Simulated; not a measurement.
# Band structure of WS₂

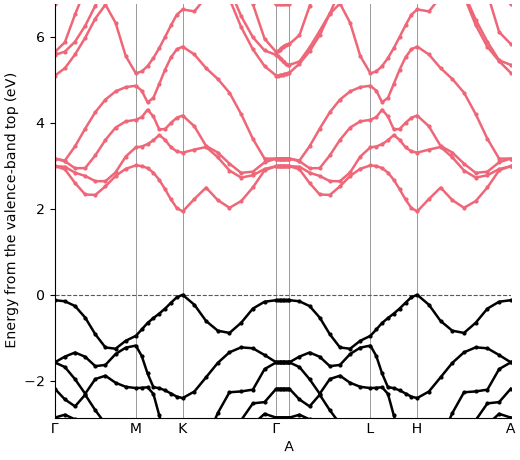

WS₂ in the hexagonal space group P6̄m2; a = 3.146 Å and c = 16.954 Å. The bands below were calculated with the PBEsol functional (a plane-wave cutoff of 420 eV and 12 × 12 × 2 k-points). Dots are the computed points. Zero is the top of the valence band.

Both band edges lie at K and H on this path. The gap is 1.94 eV and direct on this path, to within 0.01 eV. PBEsol as a rule gives too small a gap, so the measured one is probably larger. Spin–orbit coupling is left out; with W in the crystal it would split and shift some of these bands, gaps included.

| point | highest filled (eV) | lowest empty (eV) | difference (eV) |
| --- | --- | --- | --- |
| Γ | −0.13 | 2.99 | 3.12 |
| M | −0.95 | 3.01 | 3.96 |
| K | 0.00 | 1.94 | 1.94 |
| A | −0.13 | 2.99 | 3.12 |
| L | −0.95 | 3.01 | 3.96 |
| H | 0.00 | 1.94 | 1.94 |

Run time: 13 s on 4 threads of Arm Neoverse V1, shared host (SCF, dense-mesh levels and bands, from a saved state, PBEsol, WS2, 3 atoms, k-mesh 12×12×2, cutoff 420 eV, dense mesh 18×18×4). The earlier runs whose files it reads are not counted.
